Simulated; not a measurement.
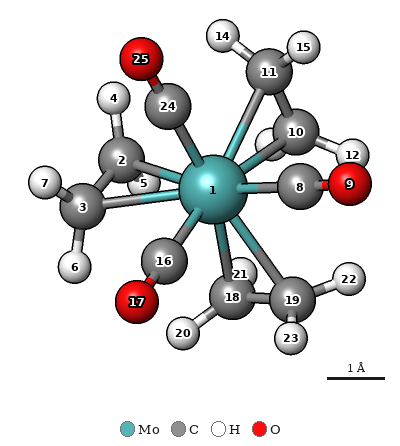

**Figure 1.** The structure as given in the input (ball-and-stick view, seen on its broad side; atoms are numbered from 1 in the order of the input). Sticks mark near contacts.

Single-point calculation, with input and output: C9H12MoO3

System: C9H12MoO3 (fac-Mo(C2H4)3(CO)3).
Method: RKS PBE-D4/def2-SVP.

The geometry comes from this level: PBE-D4/def2-SVP.

**The program's output**
```
Functional definition: PBE
  name "PBE"
  cite "Perdew, Burke & Ernzerhof, Phys. Rev. Lett. 77, 3865 (1996) doi:10.1103/PhysRevLett.77.3865"
  parent pbe
  parameter kappa = 0.804
  parameter beta = 0.06672455060314922
  exchange = pbe_x(kappa = kappa, mu = beta*pi^2/3)
  correlation = pbe_c(beta = beta)
these checks for a lower state are left out or cut short: starts
2850 factors; their error is unknown
mean field evaluation 1: about -17496.6506 eV, gradient 1.4e1 eV
mean field evaluation 2: about -17497.1984 eV, gradient 4.5e-1 eV
mean field evaluation 4: about -17497.0862 eV, gradient 1.6e-3 eV
mean field -17497.08620728 eV, -643.0060581666 hartree, gradient 1.2e-5 eV, S^2 0.000000; 0 other end points of the search recorded, 0 dependent functions left out
reference -17497.08628901 eV, -643.0060611701 hartree; 52, 52 occupied and 207, 207 virtual orbitals, 2850 factors
Total energy: -17498.01361344 eV, -643.0401397145 hartree
Checks for a lower state left out: starts
```

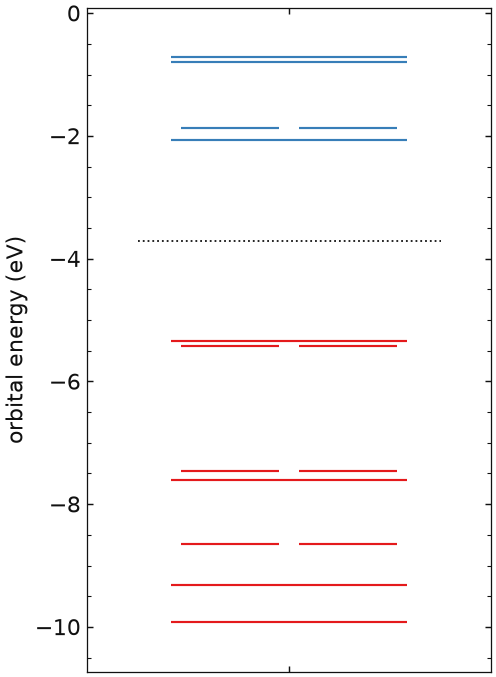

**Figure 2.** Orbital energies near the frontier; the dotted line parts filled from empty levels, and levels within 0.02 eV of each other stand side by side. Highest filled −5.34 eV, lowest empty −2.07 eV, 3.27 eV apart.

The run was set up as follows.

**Input**
```yaml
crystal:
  periodic: [false, false, false]
  atoms:
    - {symbol: Mo, position_ang: [-0.291806, -0.302138, -0.297201]}
    - {symbol: C, position_ang: [0.268164, -0.415229, 2.049829]}
    - {symbol: C, position_ang: [-1.119421, -0.491409, 2.020788]}
    - {symbol: H, position_ang: [0.867376, -1.330245, 2.174443]}
    - {symbol: H, position_ang: [0.770316, 0.530880, 2.302057]}
    - {symbol: H, position_ang: [-1.743906, 0.390774, 2.228408]}
    - {symbol: H, position_ang: [-1.634494, -1.461130, 2.100361]}
    - {symbol: C, position_ang: [-0.252471, -0.429938, -2.278835]}
    - {symbol: O, position_ang: [-0.255532, -0.544475, -3.439991]}
    - {symbol: C, position_ang: [2.044902, 0.295959, -0.421000]}
    - {symbol: C, position_ang: [2.039871, -1.093104, -0.471698]}
    - {symbol: H, position_ang: [2.159341, 0.880524, -1.346791]}
    - {symbol: H, position_ang: [2.287863, 0.819756, 0.515754]}
    - {symbol: H, position_ang: [2.257723, -1.697600, 0.421858]}
    - {symbol: H, position_ang: [2.128551, -1.624407, -1.431820]}
    - {symbol: C, position_ang: [-2.273793, -0.298022, -0.425808]}
    - {symbol: O, position_ang: [-3.434684, -0.321905, -0.540553]}
    - {symbol: C, position_ang: [-0.454017, 2.042055, 0.261490]}
    - {symbol: C, position_ang: [-0.506791, 2.012638, -1.127160]}
    - {symbol: H, position_ang: [-1.380724, 2.150341, 0.845712]}
    - {symbol: H, position_ang: [0.479338, 2.309601, 0.779295]}
    - {symbol: H, position_ang: [0.381988, 2.235398, -1.736891]}
    - {symbol: H, position_ang: [-1.469117, 2.075903, -1.658095]}
    - {symbol: C, position_ang: [-0.386837, -2.285658, -0.259790]}
    - {symbol: O, position_ang: [-0.481839, -3.448568, -0.264383]}
basis:
  gaussian: {orbitals: def2-SVP, initial_orbitals: start.molden}
hamiltonian: {xc: pbe, dispersion: d4}
scf: {omitted_lower_state_checks: [starts]}
output: {orbitals: {seedname: orbitals}}
```

Run as:
```bash
dft run in.yaml --threads 4 --pin off --events-out ev --progress --plain --max-ram 9574MiB
```

**Summary**

| quantity | value |
| --- | --- |
| outcome | converged |
| total energy | −17498.0136 eV |
| mean-field energy | −17497.0863 eV |
| dispersion energy | −0.9273 eV |
| SCF solution under orbital rotations | stable |
| HOMO | −5.34 eV |
| LUMO | −2.07 eV |
| hardware | 4 threads of Intel Xeon @ 2.50GHz, 180 GiB of memory available, shared host |
| wall time | 30 s (CPU time 47 s) |
| peak memory | 0.78 GiB |
